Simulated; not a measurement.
# BN: random displacements, part 2 of 2

Aim: for BN, compute energies and forces of randomly disturbed cells.

DFT PBE+D3(BJ), scalar-relativistic, plane waves, PAW.

## Step 6: At rms move = 0.305 Å

Contents of input.yaml:

```yaml
crystal:
  lattice:
    - [-0.0478926165, -0.0467865066, 4.3368630979]
    - [2.5595822205, 3.4815274247, 2.1030092149]
    - [-2.5690343632, 3.4539972481, 2.1583567784]
  atoms:
    - { symbol: B, position: [0.4981151269, 0.7686214928, 0.211457285] }
    - { symbol: B, position: [0.4527186997, 0.2771465935, 0.7565420137] }
    - { symbol: B, position: [-0.0037617987, 0.4756502741, 0.502323943] }
    - { symbol: B, position: [0.0812667962, -0.0523829879, 0.0326839235] }
    - { symbol: "N", position: [0.2520855035, 0.7201380819, 0.2269564935] }
    - { symbol: "N", position: [0.1332018838, 0.2291824644, 0.7971463519] }
    - { symbol: "N", position: [0.6928585695, 0.4722169813, 0.5342536693] }
    - { symbol: "N", position: [0.5603151791, 0.1094270999, 0.9386363202] }
basis:
  ecutwfc: 420
kpoints:
  mp_grid: { grid: [6, 6, 6] }
hamiltonian:
  xc: pbe
  dispersion: d3bj
scf:
  occupations: { method: cold, width: 0.4 }
output:
  forces: true
  stress: true
  eigenvalues: true
```

Started as:

```sh
dft run input.yaml --threads 1 --pin off --max-ram 2560MiB --backend cpu --events-out ev --progress --plain --runs-dir out
```

Output, shortened:

```text
Warning: RAYON_NUM_THREADS=1 ignored (pool sized by the plan → 1); use --threads N
[...]
Pseudopotentials: kind: paw
Pseudopotential: B, paw, valence charge 3, recommended cutoff 420 eV (normal), B.paw
Pseudopotential: N, paw, valence charge 5, recommended cutoff 420 eV (normal), N.paw
Functional definition: PBE
[...]
Crystal: 8 atoms, lattice volume = 77.630 Å³
Basis set: ecut = 420 eV, 1519 PW (Γ), exchange–correlation on 60×72×72 points (8 copies of the dense FFT grid, shifted against one another)
Bands: 24, of which v1, the nominal top of the filled ones, is band 16 counted from 1 (15 counted from 0)
Symmetry: 1 space group operations
Space group: P1 (ITA 1), of the structure as read, at distance tolerance 4.3e-5 Å
k-points: 112 of 216 (time reversal used)
[...]
SCF iter   1: F=—  HF=-2154.007724 eV  |F-HF|=—  |Δ(HF+E_count)|=         —  Δρ=1.48e-2  dr2=9.53e-2  ethr=1.77e-3  ⟨swp⟩=5.4  Hψ=13494  notcnv=0
[...]
Step filling:    the computed levels leave a gap of 2.3251 eV = 7.1 smearing widths at the electron count; against every level under it full and every level over it empty, smearing changes F+E_penalty+E_count by -1.17e-7 meV and its σ→0 estimate by -5.61e-6 meV
[...]
--- Forces (eV/Å), atoms counted from 1 ---
  atom   1  B      3.65458941     2.93773968    20.75411117
  atom   2  B     30.95557117    -1.50827774   -15.47066444
  atom   3  B     -2.60160370    -0.02818524     6.88384359
  atom   4  B      7.90034762     1.09463061    -6.19120782
  atom   5  N     -9.70325438    -1.95434931   -19.87659709
  atom   6  N      5.45286687    -0.85306738    -2.11543002
  atom   7  N      9.06890754    -0.09973553    -7.49222699
  atom   8  N    -44.72741543     0.41124536    23.50816013
[...]
--- Stress (GPa, compression-positive) ---
       58.435505      -3.501059     -31.943590
       -3.501046      -1.748422       6.888259
      -31.943683       6.888233     103.341775
  P = ⅓ Tr σ = 53.3430 GPa (533.430 kbar)
--- Band table (eV; the first three rows and the last of 112) ---
[... band rows left out ...]
[...]
```

Wall time 43 s (1 thread of Intel Xeon at 2.50GHz (Skylake/Cascade Lake), shared host); peak memory 0.44 GiB.

## Step 7: At rms move = 0.039 Å

Contents of input.yaml:

```yaml
crystal:
  lattice:
    - [0.0, 0.0, 4.33218248]
    - [2.5032642, 3.49531583, 2.16609124]
    - [-2.5032642, 3.49531583, 2.16609124]
  atoms:
    - { symbol: B, position: [0.4961162308, 0.7397059346, 0.2620932251] }
    - { symbol: B, position: [0.4988904757, 0.2593694922, 0.7494564905] }
    - { symbol: B, position: [-0.0063905745, 0.4992573392, 0.5008134257] }
    - { symbol: B, position: [-1.06342e-05, 0.0013255872, -0.0081118535] }
    - { symbol: "N", position: [0.1732955544, 0.7534682271, 0.239278266] }
    - { symbol: "N", position: [0.1685921888, 0.2553403921, 0.7488553051] }
    - { symbol: "N", position: [0.6735226655, 0.4962621036, 0.5041007113] }
    - { symbol: "N", position: [0.6627840535, -0.0047290761, 1.0035144298] }
basis:
  ecutwfc: 420
kpoints:
  mp_grid: { grid: [6, 6, 6] }
hamiltonian:
  xc: pbe
  dispersion: d3bj
scf:
  occupations: { method: cold, width: 0.4 }
output:
  forces: true
  stress: true
  eigenvalues: true
```

Started as:

```sh
dft run input.yaml --threads 1 --pin off --max-ram 2560MiB --backend cpu --events-out ev --progress --plain --runs-dir out
```

Output, shortened:

```text
Warning: RAYON_NUM_THREADS=1 ignored (pool sized by the plan → 1); use --threads N
[...]
[... 4 set-up lines as earlier in the session ...]
[...]
Crystal: 8 atoms, lattice volume = 75.811 Å³
Basis set: ecut = 420 eV, 1485 PW (Γ), exchange–correlation on 60×72×72 points (8 copies of the dense FFT grid, shifted against one another)
Bands: 24, of which v1, the nominal top of the filled ones, is band 16 counted from 1 (15 counted from 0)
[... 2 set-up lines as earlier in the session ...]
k-points: 112 of 216 (time reversal used)
[...]
SCF iter   1: F=—  HF=-2170.470424 eV  |F-HF|=—  |Δ(HF+E_count)|=         —  Δρ=2.14e-3  dr2=2.07e-3  ethr=1.77e-3  ⟨swp⟩=5.4  Hψ=12891  notcnv=0
[...]
Step filling:    the computed levels leave a gap of 3.6242 eV = 9.1 smearing widths at the electron count; against every level under it full and every level over it empty, smearing changes F+E_penalty+E_count by -2.94e-11 meV and its σ→0 estimate by -2.19e-9 meV
[...]
--- Forces (eV/Å), atoms counted from 1 ---
  atom   1  B      2.15429144    -0.24894235     0.64183853
  atom   2  B     -2.13011911    -0.35533855    -0.42679857
  atom   3  B      0.96421376    -0.03557788     2.85990706
  atom   4  B     -0.33115080     0.29381628     0.52259425
  atom   5  N     -1.88038289     0.10318505    -1.40977923
  atom   6  N      0.23503472    -0.02146649    -0.87271155
  atom   7  N      0.50720176     0.16698601    -1.76378026
  atom   8  N      0.48091826     0.09733043     0.44870684
[...]
--- Stress (GPa, compression-positive) ---
       -0.078375       0.020261      -0.325444
        0.020263      -1.056469      -0.020181
       -0.325433      -0.020180       5.109052
  P = ⅓ Tr σ = 1.3247 GPa (13.247 kbar)
--- Band table (eV; the first three rows and the last of 112) ---
[... band rows left out ...]
[...]
```

It took 23 s on 1 thread of Intel Xeon at 2.50GHz (Skylake/Cascade Lake), shared host; peak memory 0.43 GiB.

## Step 8: rms move = 0.173 Å

Contents of input.yaml:

```yaml
crystal:
  lattice:
    - [-0.0213414542, -0.0371966182, 4.3120171532]
    - [2.4976714936, 3.4740845061, 2.1136656634]
    - [-2.4565158972, 3.4293255667, 2.1383291205]
  atoms:
    - { symbol: B, position: [0.5355675372, 0.7094483307, 0.2714535923] }
    - { symbol: B, position: [0.5260149003, 0.2508526011, 0.7703571109] }
    - { symbol: B, position: [0.0041389412, 0.4935152762, 0.4909232409] }
    - { symbol: B, position: [0.008991551, 0.0188140443, -0.0287389534] }
    - { symbol: "N", position: [0.1390320168, 0.7931159977, 0.2371521454] }
    - { symbol: "N", position: [0.1961157367, 0.2527734013, 0.7420800384] }
    - { symbol: "N", position: [0.6210597947, 0.5233342285, 0.503068577] }
    - { symbol: "N", position: [0.6358794822, -0.0418538797, 1.0137042485] }
basis:
  ecutwfc: 420
kpoints:
  mp_grid: { grid: [6, 6, 6] }
hamiltonian:
  xc: pbe
  dispersion: d3bj
scf:
  occupations: { method: cold, width: 0.4 }
output:
  forces: true
  stress: true
  eigenvalues: true
```

Started as:

```sh
dft run input.yaml --threads 1 --pin off --max-ram 2560MiB --backend cpu --events-out ev --progress --plain --runs-dir out
```

Output, shortened:

```text
[...]
SCF converged after 7 iterations
Stability not checked: this state was not tested for a lower state beside it, because cold or Methfessel-Paxton smearing, or corrected tetrahedra, fill the levels in a way that the test cannot read (fill_not_monotonic; see scf.lower_state_search)
Free energy (F): -2164.450714 eV
F+E_penalty+E_count: -2164.450720 eV  (lagrangian_ev)
[...]
E sigma→0 (E₀):  -2164.450714 eV
Entropy (-TS):   0.000000 eV (0.000 meV/atom)
Fermi energy:    7.060114 eV
Step filling:    the computed levels leave a gap of 2.5114 eV = 6.3 smearing widths at the electron count; against every level under it full and every level over it empty, smearing changes F+E_penalty+E_count by -1.55e-6 meV and its σ→0 estimate by -9.19e-5 meV
[...]
--- Forces (eV/Å), atoms counted from 1 ---
  atom   1  B     16.15624229    -0.50999781   -13.84143239
  atom   2  B     -1.28391389    -0.99166394    -5.98019095
  atom   3  B      2.98595418     1.87218336     1.55389685
  atom   4  B     -2.87063503    -0.00715809    -1.61648757
  atom   5  N     -6.44912984    -1.48835833     0.50342566
  atom   6  N      2.49081180    -0.00220256    -4.10214355
  atom   7  N    -18.61265335     1.15975589    14.08432930
  atom   8  N      7.58323664    -0.03243105     9.39863236
[...]
--- Stress (GPa, compression-positive) ---
       55.880735      -9.213333      -7.118149
       -9.213301      -1.800119       1.830690
       -7.118126       1.830699       8.489488
  P = ⅓ Tr σ = 20.8567 GPa (208.567 kbar)
--- Band table (eV; the first three rows and the last of 112) ---
  k-point 0: bands = ["-13.6966", "-11.3431", "-10.2308", "-9.0277", "-4.3805", "-4.0799", "-2.8508", "-1.7631", "-0.8079", "-0.4841", "-0.3364", "2.1647", "2.6310", "3.2350", "3.5514", "5.4554", "8.4057", "9.1707", "10.0464", "10.4475", "13.2989", "13.7081", "15.6410"]
[...]
```

Run time: 29 s. Hardware: 1 thread of Intel Xeon at 2.50GHz (Skylake/Cascade Lake), shared host; peak memory 0.43 GiB.

## Step 9: Results of the scan

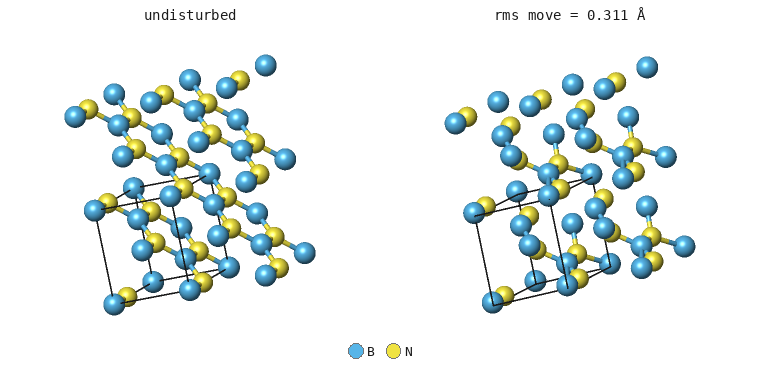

The undisturbed cell and the costliest point of the scan, at one scale, with neighbouring cells.

All points in order; energies are free energies above the reference cell:

```tsv
rms move (Å)	ΔE (meV/atom)	largest force (eV/Å)	shortest distance (Å)	pressure (GPa)	gap on the mesh (eV)
0.000	0.0	0.01	1.44	0.8	3.85
0.039	30.5	3.02	1.39	1.3	3.62
0.173	783.5	23.37	1.15	20.9	2.51
0.305	2089.8	50.53	1.04	53.3	2.33
0.311	2949.7	49.36	1.01	81.7	0.83
```

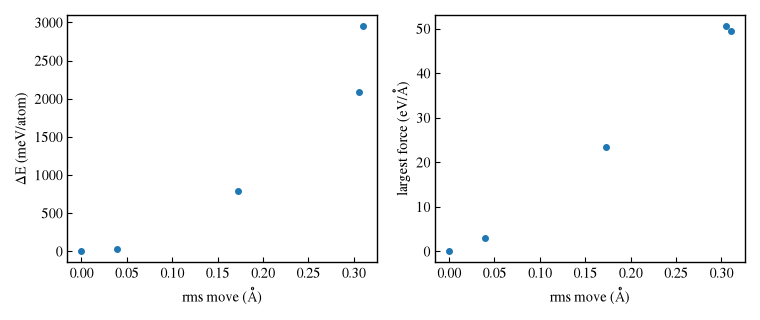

ΔE and largest force along the scan.

## Step 10: What came out

The summary covers parts 1 to 2.

| quantity | value |
| --- | --- |
| costliest cell | 2949.7 meV/atom at an rms move of 0.311 Å |

In words: Cutoff, mesh or smearing here differ from converged choices, so read the numbers with care. The cost runs from 30.5 to 2949.7 meV/atom. Energy over the square of the rms move lies between 19.9 and 30.6 eV/Å² per atom; a harmonic solid under isotropic random moves would keep it roughly constant, while strain and close contacts change it. The gap on the mesh stays between 0.83 and 3.85 eV. Where forces pass 15 eV/Å atoms stand far too close, the PAW spheres overlap strongly and those numbers are rough.
